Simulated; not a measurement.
## Single-point calculation, with input and output: TlI

- system: TlI (P2/m, 4 atoms in the cell)
- method: DFT LDA+D3(BJ), scalar-relativistic, plane waves, PAW, no spin polarisation

The structure derives from an entry of the Crystallography Open Database. Figures and captions count atoms from 1; the log counts them from 0 in places.

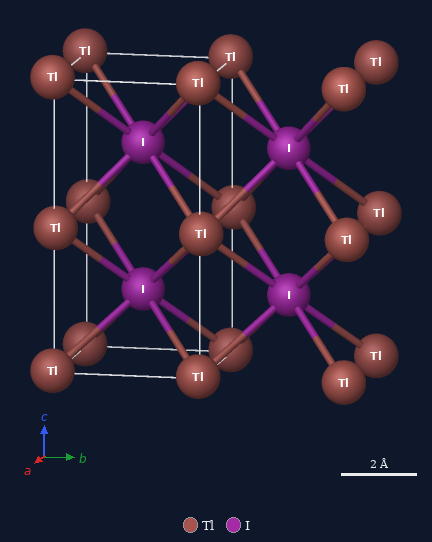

The input geometry (ball-and-stick view of the cell of the calculation, repeated 1 × 2 × 1, seen slightly off an axis).

Summary

```csv
quantity,value
outcome,converged
space group (tolerance 0.01 Å),P2/m (10)
electrons treated,60
free energy,−37008.3785 eV
Fermi energy,8.602 eV
gap on the k-point mesh,0.73 eV
pressure,0.31 GPa
largest force (length of the vector),0.347 eV/Å
hardware,"1 thread of Arm Neoverse N1, 98 GiB of memory available, shared host"
wall time,55 s
peak memory,0.52 GiB
```

Notes on the run: the dispersion correction has no parameters fitted for this combination and takes those fitted for PBE. Spin–orbit coupling is left out, which matters for Tl.

Input file
```yaml
crystal:
  lattice:
    - [3.9899286426, 0.0, 0.0]
    - [0.0, 3.9899286426, 0.0]
    - [0.0, 0.0, 7.9798572852]
  atoms:
    - { symbol: Tl, position: [-0.0472940789, 0.0, 0.4888093237] }
    - { symbol: Tl, position: [0.0472940789, 0.0, 0.0111906763] }
    - { symbol: I, position: [0.5, 0.5, 0.25] }
    - { symbol: I, position: [0.5, 0.5, 0.75] }
basis:
  ecutwfc: 420
kpoints:
  mp_grid: { grid: [8, 8, 4] }
hamiltonian:
  xc: lda
  pseudopotentials: { kind: paw }
  dispersion: d3bj
scf:
  occupations: { method: gaussian, width: 0.05 }
output:
  forces: true
  stress: true
  eigenvalues: true
  write_density: true
  write_potential: true
  elf: true
  volumetric_format: npy
```

Launch command:
```bash
dft run input.yaml --threads 1 --pin off --max-ram 2048MiB --backend cpu --events-out ev --progress --plain --runs-dir out
```

The program's output
```
Warning: the engine holds no damping parameters fitted to this dispersion correction and functional, so the run takes those fitted to pbe (hamiltonian.dispersion, under Limitations)
Engine: dft, aarch64-unknown-linux-gnu
Pseudopotentials: kind: paw
Pseudopotential: Tl, paw, valence charge 13, recommended cutoff 420 eV (normal), Tl.paw
Pseudopotential: I, paw, valence charge 17, recommended cutoff 420 eV (normal), I.paw
Functional definition: SPW92
  exchange = slater_x
  correlation = pw_c
Crystal: 4 atoms, lattice volume = 127.036 Å³
Basis set: ecut = 420 eV, 2475 PW (Γ)
Bands: 36, of which v1, the nominal top of the filled ones, is band 30 counted from 1 (29 counted from 0)
Symmetry: 4 space group operations
Space group: P2/m (ITA 10), of the structure as read, at distance tolerance 5.0e-5 Å
k-points: 90 of 256
Non-local potential: Tl, projectors of the file, l = 0: 2, l = 1: 2, l = 2: 2, l = 3: 1
Non-local potential: I, projectors of the file, l = 0: 2, l = 1: 2, l = 2: 2, l = 3: 2
PAW form: soft (Blöchl's): semilocal exchange-correlation on the pseudo side does not see the compensation charge
PAW frozen core: Tl, regenerated for the run's functional, and the local potential with it (the file was generated under x = pbe(κ = 0.804, μ = 0.2195149727645171), c = pbe(β = 0.06672455060314922))
PAW frozen core: I, regenerated for the run's functional, and the local potential with it (the file was generated under x = pbe(κ = 0.804, μ = 0.2195149727645171), c = pbe(β = 0.06672455060314922))
PAW one-centre angular grid: Tl, 590 points (default); XC on 64 Gauss nodes
PAW one-centre angular grid: I, 590 points (default); XC on 64 Gauss nodes
Initial density: superposition of atomic densities (neutral atoms: chi_scale 0, normalization atom), corrected by the library's trained network
Initial wavefunctions: pseudopotential atomic-orbital guess
Functional: x = slater, c = lda
SCF iter   1: F=—  HF=-37008.389770 eV  |F-HF|=—  |Δ(HF+E_count)|=         —  Δρ=4.81e-3  dr2=2.13e-2  ethr=1.77e-3  ⟨swp⟩=8.6  Hψ=14806  notcnv=0  defer=5
preconditioner: auto → Resta (q_TF=auto, 2.408 Å⁻¹)  ε∞=4.2  [insulator: Δε(μ)=0.687 eV  Ē_g=11.573 eV  σ=0.050 eV  W_gap=1.00  n_scr=38 (ndim 8)  ℏωp=20.8 eV  f_vac=0.000  D(μ)=0.00/eV (n_scr^D=0)  ε∞_Penn≈4.2]
SCF iter   2: F=—  HF=-37008.379971 eV  |F-HF|=—  |Δ(HF+E_count)|=   9.80e-3  Δρ=2.29e-3  dr2=5.18e-3  ethr=3.54e-5  ⟨swp⟩=2.0  Hψ=5356  notcnv=0  defer=24
SCF iter   3: F=—  HF=-37008.378605 eV  |F-HF|=—  |Δ(HF+E_count)|=   1.37e-3  Δρ=4.78e-4  dr2=2.51e-4  ethr=8.64e-6  ⟨swp⟩=2.1  Hψ=5022  notcnv=0  defer=24
SCF iter   4: F=—  HF=-37008.378550 eV  |F-HF|=—  |Δ(HF+E_count)|=   5.53e-5  Δρ=1.20e-4  dr2=2.62e-5  ethr=4.18e-7  ⟨swp⟩=2.0  Hψ=5788  notcnv=0  defer=24
SCF iter   5: F=—  HF=-37008.378548 eV  |F-HF|=—  |Δ(HF+E_count)|=   1.45e-6  Δρ=2.91e-5  dr2=9.93e-7  ethr=4.37e-8  ⟨swp⟩=2.0  Hψ=3746  notcnv=0  defer=24
SCF iter   6: F=-37008.378548 eV  HF=-37008.378548 eV  |F-HF|=2.88e-8  |Δ(HF+E_count)|=   2.26e-7  Δρ=6.37e-6  dr2=6.77e-8  ethr=1.67e-10  ⟨swp⟩=14.2  Hψ=25740  notcnv=0
SCF 1 converged in 6 iterations: F = -37008.378548 eV  dr2 = 6.77e-8
  greatest PAW one-centre occupation: 1.000 electrons in one spin orbital (limit 2), on the I atom at site 2 (counted from 0), in its partial waves of l = 2
```

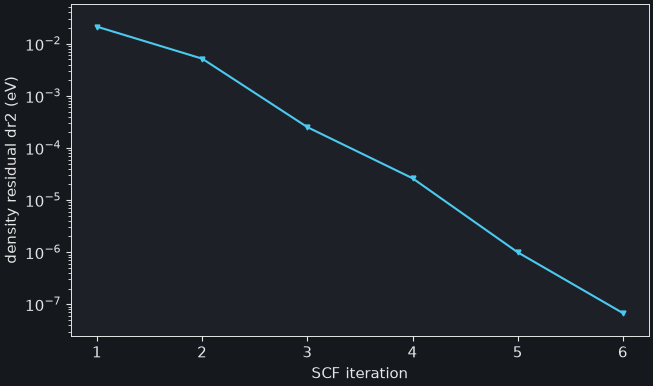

Convergence of the self-consistent field: density residual dr2 against the SCF iteration. The residual falls at every step.

```
SCF converged after 6 iterations
Free energy (F): -37008.378548 eV
Harris-Foulkes:  -37008.378548 eV  (|F-HF|=2.88e-8)
Internal energy: -37008.378548 eV  (E = F + TS)
E sigma→0 (E₀):  -37008.378548 eV
Fermi energy:    8.602470 eV
--- Per-component energies (eV) ---
  E_band       = -693.406254
  E_kinetic    = 1046.824244
  E_local      = -5323.509960  (includes V_loc(G=0)·N_el)
  E_nonlocal   = 472.072154
  E_hartree    = 2519.859344
  E_xc         = -715.499383
  E_vxc        = -546.944934  (∫ρ·V_xc dr)
  E_paw        = -29051.375827  (= ΣΔE_a)
  E_vpaw       = -1381.560264  (= ΣTr[D̂ρ^β])
  E_aug_tail   = 0.000212  (compensation charges beyond the density's cutoff)
  E_ewald      = -5956.594724
  E_disp       = -1.433916  (pairwise vdW)
  E_core_change = 1.279308  (= ΣΔE_core)
  E_smearing   = -0.000000  (= −TS)
  E_closure    = 0.000000  (closes the sum)
  Σ components = -37008.378548   (vs F -37008.378548, Δ=0.00e0)
--- Forces (eV/Å), atoms counted from 1 ---
  atom   1  Tl     0.15637470     0.00000000     0.31017056
  atom   2  Tl    -0.15637470     0.00000000    -0.31017056
  atom   3  I      0.00000000     0.00000000     0.00000000
  atom   4  I      0.00000000     0.00000000     0.00000000
  max |Σ_I F_I| component: 0.00e0 eV/Å
--- Stress (GPa, compression-positive) ---
        0.300589       0.000000       0.320261
        0.000000       0.411038       0.000000
        0.320260       0.000000       0.224042
  P = ⅓ Tr σ = 0.3119 GPa (3.119 kbar)
--- Band table (eV; the first three rows and the last of 90) ---
  k-point 0: bands = ["-36.1789", "-36.1780", "-36.1629", "-36.1580", "-36.1551", "-35.8673", "-35.8660", "-35.8558", "-35.8444", "-35.8438", "-4.7234", "-4.0111", "-2.3564", "-2.3535", "-2.3449", "-2.2612", "-2.2561", "-2.2273", "-2.1865", "-2.1798", "-2.1796", "-2.1760", "1.5219", "3.4193", "6.5432", "6.5623", "6.6415", "7.5360", "7.5443", "8.2325", "9.6893", "12.4204", "12.6334", "13.4389", "13.7084", "14.3826"]
  k-point 1: bands = ["-36.1789", "-36.1780", "-36.1629", "-36.1580", "-36.1551", "-35.8673", "-35.8660", "-35.8558", "-35.8444", "-35.8439", "-4.6744", "-4.0852", "-2.3549", "-2.3464", "-2.3383", "-2.2519", "-2.2499", "-2.2373", "-2.1930", "-2.1862", "-2.1824", "-2.1802", "1.7784", "3.1153", "6.6302", "6.6581", "6.7312", "7.3989", "7.4184", "7.7193", "10.5318", "12.7206", "12.9750", "13.4322", "13.7452", "14.0871"]
  k-point 2: bands = ["-36.1789", "-36.1780", "-36.1629", "-36.1580", "-36.1551", "-35.8673", "-35.8660", "-35.8558", "-35.8444", "-35.8439", "-4.6104", "-4.1735", "-2.3530", "-2.3487", "-2.3134", "-2.2681", "-2.2375", "-2.2269", "-2.2071", "-2.2019", "-2.1825", "-2.1807", "2.3401", "2.5074", "6.7594", "6.7963", "6.9589", "7.2179", "7.2219", "7.2572", "11.8858", "12.2329", "13.2287", "13.5835", "13.6978", "13.9456"]
  k-point 89: bands = ["-36.1795", "-36.1769", "-36.1617", "-36.1585", "-36.1546", "-35.8668", "-35.8664", "-35.8548", "-35.8449", "-35.8425", "-3.9304", "-3.5295", "-2.3229", "-2.3198", "-2.2835", "-2.2782", "-2.2133", "-2.1546", "-2.1257", "-2.1068", "-2.1053", "-2.0589", "3.7123", "3.8945", "4.6357", "4.8140", "5.1094", "5.1431", "6.4032", "6.6507", "10.5705", "10.6574", "10.9259", "10.9260", "11.0354", "11.3513"]
```

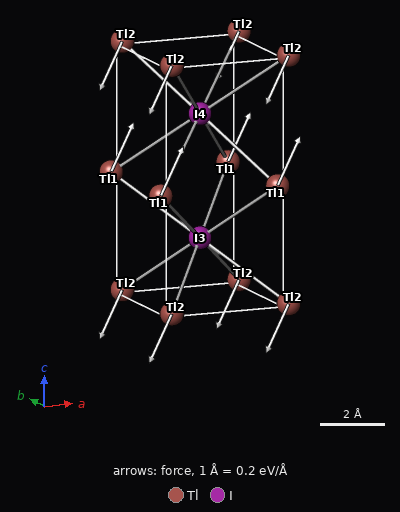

Forces on the atoms as white arrows (ball-and-stick view of the cell of the calculation, seen slightly off an axis; atoms are numbered from 1 in the order of the input). The largest act on Tl1, Tl2 (0.35 eV/Å). The geometry is not a stationary point of this energy.

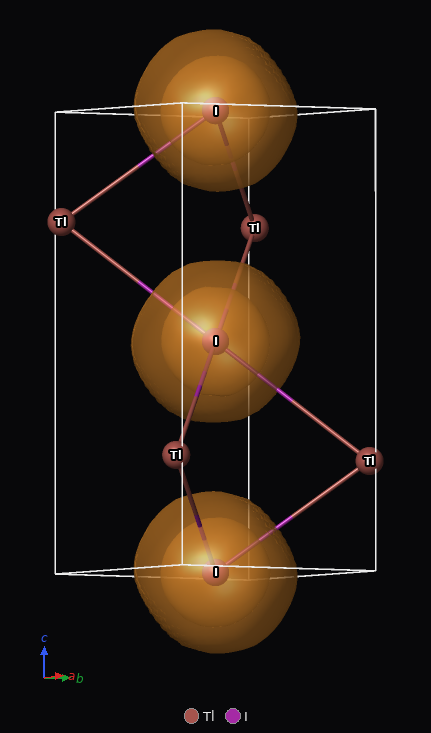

Isosurface of the electron localisation function at 0.65 (orange), seen at an oblique angle. Core shells and regions of very low density are left out. Sticks mark near contacts. The outline is the cell set on symmetry axes. Along the contacts the grid gives the following. Tl–I (3.30 Å): the ELF peaks at about 0.70 in the valence shell of I, 1.2 Å from its nucleus, and drops to about 0.15 between the two atoms. The fields are those of the smooth PAW valence density.

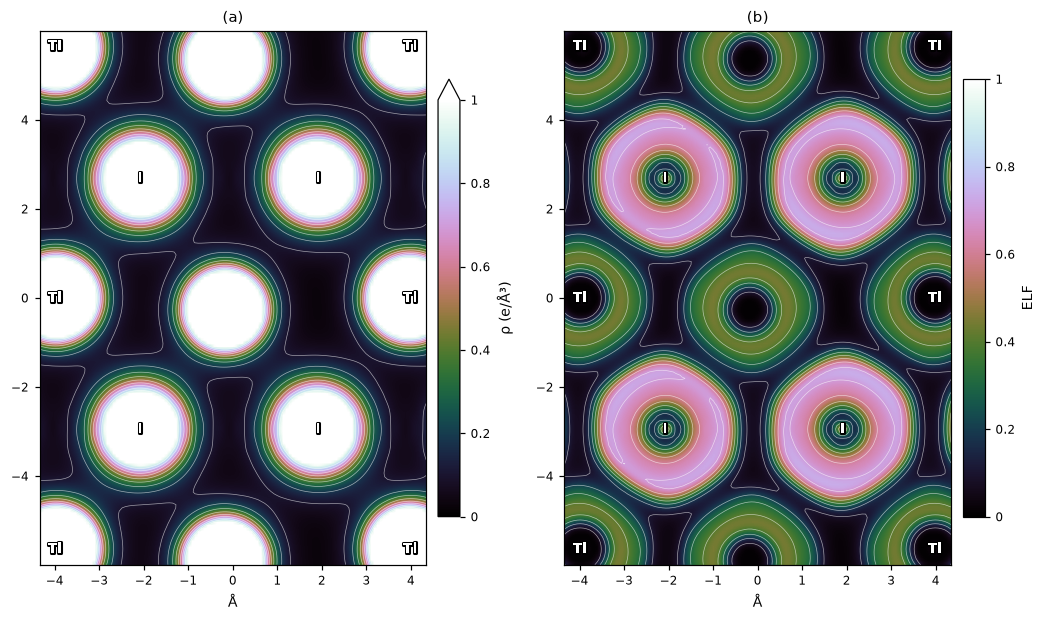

(a) valence electron density; (b) ELF on the (11̄0) plane of the conventional cell. The section cuts through Tl and I sites. Tl–I (3.30 Å): ρ is about 0.16 e/Å³ halfway; the ELF peaks at about 0.70 in the valence shell of I, 1.2 Å from its nucleus, and drops to about 0.15 between the two atoms. Tl–I (3.40 Å): ρ at the midpoint is about 0.14 e/Å³; the ELF peaks at about 0.70 in the valence shell of I, 1.2 Å from its nucleus, and drops to about 0.15 between the two atoms (a largely ionic contact). Tl–I (3.52 Å): ρ is about 0.11 e/Å³ halfway; the ELF peaks at about 0.70 in the valence shell of I, 1.2 Å from its nucleus, and drops to about 0.15 between the two atoms (a largely ionic contact). Away from the nuclei the density in this plane falls to 0.03 e/Å³ at its lowest.
